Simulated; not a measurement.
# C₂H₅BClFO: one molecule under many settings, part 2 of 2

Gaussian basis; the settings change from run to run. Earlier steps stand in the parts before.

**7. wB97X/def2-mTZVPP**

Set apart from the defaults: charge -1, multiplicity 2.

Contents of in.yaml:

```yaml
crystal:
  periodic: [false, false, false]
  atoms:
    - {symbol: C, position_ang: [0.277585, -0.790627, 1.394738]}
    - {symbol: C, position_ang: [0.302944, 0.239824, 0.303086]}
    - {symbol: Cl, position_ang: [1.983597, 0.820249, 0.037777]}
    - {symbol: O, position_ang: [-0.180971, -0.327547, -0.881588]}
    - {symbol: B, position_ang: [-0.766326, 0.412306, -1.848746]}
    - {symbol: F, position_ang: [-0.941329, 1.717497, -1.690680]}
    - {symbol: H, position_ang: [0.879978, -1.653016, 1.108327]}
    - {symbol: H, position_ang: [-0.752605, -1.115928, 1.556744]}
    - {symbol: H, position_ang: [0.669173, -0.370728, 2.320657]}
    - {symbol: H, position_ang: [-0.261102, 1.136307, 0.561502]}
    - {symbol: H, position_ang: [-1.145547, -0.125338, -2.841317]}
basis:
  gaussian: {orbitals: def2-mTZVPP}
total_charge: -1
magnetization: {spin_polarized: true, initial_magnetization: 1}
hamiltonian: {xc: {name: wB97X}}
output: {forces: true}
```

Started as:

```bash
dft run in.yaml --threads 4 --pin off --events-out ev --progress --plain --max-ram 10444MiB
```

Log (excerpt; [...] marks lines left out):

```text
Functional definition: wB97X
  name "wB97X"
  cite "Chai & Head-Gordon, J. Chem. Phys. 128, 084106 (2008) doi:10.1063/1.2834918"
  cite "Becke, J. Chem. Phys. 107, 8554 (1997) doi:10.1063/1.475007"
[...]
  # The coefficients of nought are those of the uniform gas.
[...]
      + exact_x_lr(omega)
[...]
      + integral(e_c_pw_opposite_spin*poly(b97_u_opposite, 1, cos1, cos2, cos3, cos4))
1397 factors; their error is unknown
342 factors; integrals over basis functions are off by at most 9.3e-6 eV
[...]
mean field -20120.66677518 eV, -739.4208657102 hartree, gradient 3.4e-5 eV, S^2 0.754501; 2 other end points of the search recorded, 0 dependent functions left out
[...]
reference -20120.66675261 eV, -739.4208648806 hartree; 29, 28 occupied and 128, 129 virtual orbitals, 1397 factors
Total energy: -20120.66675261 eV, -739.4208648806 hartree
[...]
Atom 1 at     0.302944     0.239824     0.303086 Å, force    -2.573899    -1.539319    -1.855544 eV/Å
Atom 2 at     1.983597     0.820249     0.037777 Å, force     2.288493     0.895326    -0.058422 eV/Å
Atom 3 at    -0.180971    -0.327547    -0.881588 Å, force     1.501950    -0.951349     4.215519 eV/Å
Atom 4 at    -0.766326     0.412306    -1.848746 Å, force    -0.882386    -1.338085    -2.881112 eV/Å
Atom 5 at    -0.941329     1.717497    -1.690680 Å, force    -0.373875     3.064599     0.675647 eV/Å
Atom 6 at     0.879978    -1.653016     1.108327 Å, force     0.025853    -0.029460    -0.023927 eV/Å
Atom 7 at    -0.752605    -1.115928     1.556744 Å, force    -0.057653    -0.024316    -0.005904 eV/Å
Atom 8 at     0.669173    -0.370728     2.320657 Å, force     0.070533    -0.002794     0.118640 eV/Å
Atom 9 at    -0.261102     1.136307     0.561502 Å, force     0.025163     0.078967     0.030969 eV/Å
Atom 10 at    -1.145547    -0.125338    -2.841317 Å, force    -0.051068    -0.155614    -0.294579 eV/Å
Dipole moment:     0.423342    -0.124586     1.284937 e Å
```

Run time: 17 s. Hardware: 4 threads of Intel Xeon Platinum 8259CL at 2.50GHz, shared host; peak memory 0.8 GiB.

Largest force 4.575 eV/Å, ⟨S²⟩ 0.755.

**8. PBE0/def2-TZVPD**

Options: atoms shaken by 0.08 Å, D4 dispersion.

Contents of in.yaml:

```yaml
crystal:
  periodic: [false, false, false]
  atoms:
    - {symbol: C, position_ang: [0.274671, -0.684987, 1.540521]}
    - {symbol: C, position_ang: [0.326043, 0.350807, 0.290761]}
    - {symbol: Cl, position_ang: [2.041553, 0.688332, 0.136833]}
    - {symbol: O, position_ang: [-0.124348, -0.287285, -0.811776]}
    - {symbol: B, position_ang: [-0.880500, 0.379831, -1.897281]}
    - {symbol: F, position_ang: [-0.958263, 1.788761, -1.681642]}
    - {symbol: H, position_ang: [0.819452, -1.618043, 1.268463]}
    - {symbol: H, position_ang: [-0.945786, -1.135142, 1.739882]}
    - {symbol: H, position_ang: [0.805393, -0.451584, 2.329910]}
    - {symbol: H, position_ang: [-0.286325, 1.125343, 0.565585]}
    - {symbol: H, position_ang: [-1.340178, -0.156854, -2.842232]}
basis:
  gaussian: {orbitals: def2-TZVPD}
hamiltonian: {xc: {name: PBE0}, dispersion: d4}
output: {forces: true}
```

Launched as before.

Log (excerpt; [...] marks lines left out):

```text
Functional definition: PBE0
  name "PBE0"
  cite "Adamo & Barone, J. Chem. Phys. 110, 6158 (1999) doi:10.1063/1.478522"
  cite "Perdew, Burke & Ernzerhof, Phys. Rev. Lett. 77, 3865 (1996) doi:10.1103/PhysRevLett.77.3865"
  parent pbe
[...]
1457 factors; their error is unknown
[...]
mean field -20110.35142494 eV, -739.0417835809 hartree, gradient 4.4e-5 eV, S^2 0.000000; 0 other end points of the search recorded, 0 dependent functions left out
[...]
reference -20110.35147753 eV, -739.0417855134 hartree; 28, 28 occupied and 254, 254 virtual orbitals, 1457 factors
Total energy: -20110.54032137 eV, -739.0487253964 hartree
Atom 0 at     0.274671    -0.684987     1.540521 Å, force    -5.296464    -3.323168    -5.454886 eV/Å
Atom 1 at     0.326043     0.350807     0.290761 Å, force     0.942065    -4.034335     2.843802 eV/Å
Atom 2 at     2.041553     0.688332     0.136833 Å, force     0.503610     0.868265    -0.247008 eV/Å
Atom 3 at    -0.124348    -0.287285    -0.811776 Å, force    -2.689356     0.352436    -4.354594 eV/Å
Atom 4 at    -0.880500     0.379831    -1.897281 Å, force     2.421346     2.326858     4.185626 eV/Å
Atom 5 at    -0.958263     1.788761    -1.681642 Å, force    -0.186210    -3.264708    -0.918851 eV/Å
Atom 6 at     0.819452    -1.618043     1.268463 Å, force    -0.510847     0.445012    -0.591629 eV/Å
Atom 7 at    -0.945786    -1.135142     1.739882 Å, force     3.721471     1.800311    -0.316337 eV/Å
Atom 8 at     0.805393    -0.451584     2.329910 Å, force     1.922387     2.252316     4.450248 eV/Å
Atom 9 at    -0.286325     1.125343     0.565585 Å, force    -0.837864     2.705697     0.352073 eV/Å
Atom 10 at    -1.340178    -0.156854    -2.842232 Å, force     0.009862    -0.128683     0.051556 eV/Å
Dipole moment:    -0.316752    -0.191219     0.021008 e Å
```

Run time: 8.5 s. Hardware: 4 threads of Intel Xeon Platinum 8259CL at 2.50GHz, shared host; peak memory 0.94 GiB.

Largest force 8.298 eV/Å, dipole 1.78 D.

**9. wB97M-V/cc-pVTZ-DK**

Contents of in.yaml:

```yaml
crystal:
  periodic: [false, false, false]
  atoms:
    - {symbol: C, position_ang: [0.277585, -0.790627, 1.394738]}
    - {symbol: C, position_ang: [0.302944, 0.239824, 0.303086]}
    - {symbol: Cl, position_ang: [1.983597, 0.820249, 0.037777]}
    - {symbol: O, position_ang: [-0.180971, -0.327547, -0.881588]}
    - {symbol: B, position_ang: [-0.766326, 0.412306, -1.848746]}
    - {symbol: F, position_ang: [-0.941329, 1.717497, -1.690680]}
    - {symbol: H, position_ang: [0.879978, -1.653016, 1.108327]}
    - {symbol: H, position_ang: [-0.752605, -1.115928, 1.556744]}
    - {symbol: H, position_ang: [0.669173, -0.370728, 2.320657]}
    - {symbol: H, position_ang: [-0.261102, 1.136307, 0.561502]}
    - {symbol: H, position_ang: [-1.145547, -0.125338, -2.841317]}
basis:
  gaussian: {orbitals: cc-pVTZ-DK}
hamiltonian: {xc: {name: wB97M-V}}
output: {forces: true}
```

The command is unchanged.

Log (excerpt; [...] marks lines left out):

```text
Functional definition: wB97M-V
  name "wB97M-V"
  cite "Mardirossian & Head-Gordon, J. Chem. Phys. 144, 214110 (2016) doi:10.1063/1.4952647"
  cite "Becke, J. Chem. Phys. 107, 8554 (1997) doi:10.1063/1.475007"
  cite "Vydrov & Van Voorhis, J. Chem. Phys. 133, 244103 (2010) doi:10.1063/1.3521275"
  # Of w^i u^j: cxij and so on, Table III.
[...]
  gx(w, u) = 1 - cx + cx01*u + cx10*w
  gss(w, u) = css00 + css04*u^4 + css10*w + css20*w^2 + css43*w^4*u^3
  gos(w, u) = cos00 + cos10*w + (cos20 + cos21*u)*w^2 + (cos60 + cos61*u)*w^6
[...]
      + integral(e_c_pw_mod_opposite_spin*gos(b97_w_opposite, b97_u_opposite)) + vv10(b, c)
1443 factors; their error is unknown
317 factors; integrals over basis functions are off by at most 9.3e-6 eV
[...]
Atom 1 at     0.302944     0.239824     0.303086 Å, force    -0.146935     0.270309     0.178381 eV/Å
Atom 2 at     1.983597     0.820249     0.037777 Å, force     0.152636     0.039264    -0.045946 eV/Å
Atom 3 at    -0.180971    -0.327547    -0.881588 Å, force     0.001518    -0.215066    -0.071300 eV/Å
Atom 4 at    -0.766326     0.412306    -1.848746 Å, force    -0.096255    -0.147832    -0.280059 eV/Å
Atom 5 at    -0.941329     1.717497    -1.690680 Å, force    -0.005843     0.158308     0.038993 eV/Å
Atom 6 at     0.879978    -1.653016     1.108327 Å, force    -0.044146     0.079269     0.009028 eV/Å
Atom 7 at    -0.752605    -1.115928     1.556744 Å, force     0.092276     0.029700    -0.019189 eV/Å
Atom 8 at     0.669173    -0.370728     2.320657 Å, force    -0.028796    -0.032757    -0.080503 eV/Å
Atom 9 at    -0.261102     1.136307     0.561502 Å, force     0.045302    -0.107773    -0.028794 eV/Å
Atom 10 at    -1.145547    -0.125338    -2.841317 Å, force     0.055163     0.078357     0.142851 eV/Å
Dipole moment:    -0.249376    -0.162424     0.283609 e Å
```

Wall time 12 s (4 threads of Intel Xeon Platinum 8259CL at 2.50GHz, shared host); peak memory 1 GiB.

Largest force 0.356 eV/Å, dipole 1.97 D.

**10. revPBE0/aug-pcseg-2**

Options: a grid of angular degree 23, a point charge of 1.00 e beside it.

Changes to in.yaml since step 9:

```diff
@@ -15,4 +15,4 @@
 basis:
-  gaussian: {orbitals: cc-pVTZ-DK}
-hamiltonian: {xc: {name: wB97M-V}}
+  gaussian: {orbitals: aug-pcseg-2, final_grid: {core_spheres: 8, valence_spheres: 7, degree: 23}, point_charges: [{charge: 1.00, position_ang: [5.204, -0.576, 0.168]}]}
+hamiltonian: {xc: {name: revPBE0}}
 output: {forces: true}
```

The command is unchanged.

Log (excerpt; [...] marks lines left out):

```text
Functional definition: revPBE0
  name "revPBE0"
  cite "Zhang & Yang, Phys. Rev. Lett. 80, 890 (1998) doi:10.1103/PhysRevLett.80.890"
  cite "Adamo & Barone, J. Chem. Phys. 110, 6158 (1999) doi:10.1063/1.478522"
  cite "Perdew, Burke & Ernzerhof, Phys. Rev. Lett. 77, 3865 (1996) doi:10.1103/PhysRevLett.77.3865"
[...]
1644 factors; their error is unknown
[...]
mean field -20119.75384881 eV, -739.3873162847 hartree, gradient 3.8e-5 eV, S^2 0.000000; 0 other end points of the search recorded, 0 dependent functions left out
[...]
reference -20119.75391314 eV, -739.3873186490 hartree; 28, 28 occupied and 367, 367 virtual orbitals, 1644 factors
Total energy: -20119.75391314 eV, -739.3873186490 hartree
Atom 0 at     0.277585    -0.790627     1.394738 Å, force     0.098520    -0.058480     0.187085 eV/Å
Atom 1 at     0.302944     0.239824     0.303086 Å, force    -0.946228    -0.477319    -0.121319 eV/Å
Atom 2 at     1.983597     0.820249     0.037777 Å, force     0.945616     0.259407    -0.101192 eV/Å
Atom 3 at    -0.180971    -0.327547    -0.881588 Å, force     0.465554    -0.111994     0.478674 eV/Å
Atom 4 at    -0.766326     0.412306    -1.848746 Å, force    -0.452844     0.285947    -0.549671 eV/Å
Atom 5 at    -0.941329     1.717497    -1.690680 Å, force     0.080174    -0.045503     0.053839 eV/Å
Atom 6 at     0.879978    -1.653016     1.108327 Å, force    -0.066141    -0.050279     0.005196 eV/Å
Atom 7 at    -0.752605    -1.115928     1.556744 Å, force     0.056249     0.020126    -0.014582 eV/Å
Atom 8 at     0.669173    -0.370728     2.320657 Å, force    -0.053107    -0.008581     0.026057 eV/Å
Atom 9 at    -0.261102     1.136307     0.561502 Å, force     0.168561     0.068184    -0.009329 eV/Å
Atom 10 at    -1.145547    -0.125338    -2.841317 Å, force     0.051757     0.001616     0.064816 eV/Å
Dipole moment:    -0.725686    -0.120227     0.244248 e Å
```

Wall time 12 s (4 threads of Intel Xeon Platinum 8259CL at 2.50GHz, shared host); peak memory 1.8 GiB.

Largest force 1.067 eV/Å, dipole 3.72 D.

**11. The runs in one table**

```tsv
level	charge	multiplicity	geometry	functions	energy (eV)	time
B2GP-PLYP/aug-cc-pVTZ	0	1	relaxed	395	-20151.994	52 s
wB97X/def2-mTZVPP	0	1	relaxed	157	-20122.632	26 s
r2SCAN0/ANO-RCC-VTZP	0	1	relaxed, point charge	254	-20163.260	11 s
wB97X-V/6-31G*	0	1	relaxed	104	-20154.925	25 s
PBE/cc-pVTZ-DK	1	2	relaxed	254	-20143.705	21 s
wB97X/def2-mTZVPP	-1	2	relaxed	157	-20120.667	17 s
PBE0/def2-TZVPD	0	1	shaken	282	-20110.540	8.5 s
wB97M-V/cc-pVTZ-DK	0	1	relaxed	254	-20164.574	12 s
revPBE0/aug-pcseg-2	0	1	relaxed, point charge	395	-20119.754	12 s
```

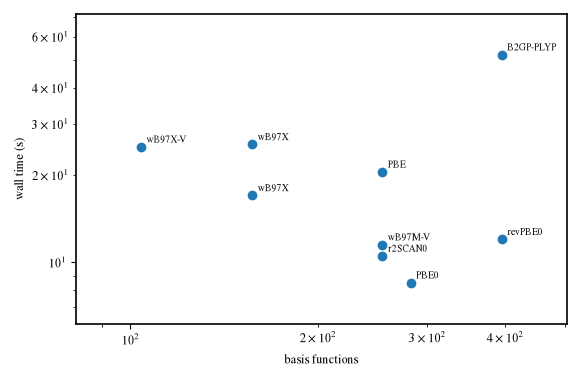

Wall time against the number of basis functions (shared host).

**12. What came out**

The summary covers parts 1 to 2.

```
                                         quantity                        value
                                             runs                            9
                                         quickest       PBE0/def2-TZVPD, 8.5 s
                                          slowest  B2GP-PLYP/aug-cc-pVTZ, 52 s
spread of total energies, same state and geometry                      41.9 eV
                  dipole, same state and geometry               1.97 to 2.04 D
```

In words: Run time spans a factor of 6, from PBE0/def2-TZVPD to B2GP-PLYP/aug-cc-pVTZ. The jobs differ in tasks and options as well as level. Total energies at one charge and spin differ by 42 eV between levels, so only differences within one level mean anything. Some of these runs are scalar-relativistic and others not, which shifts the totals of all-electron atoms past neon by several eV an atom and more; core potentials, where a basis has them, take the core out of the total altogether. At the PBE0-D4/def2-TZVP geometry and in the same state, the sound runs without point charges leave forces up to 0.38 eV/Å (B2GP-PLYP/aug-cc-pVTZ), against 8.3 eV/Å where the atoms were moved. At that geometry and state the dipole changes by 4 % between the lowest and highest value.
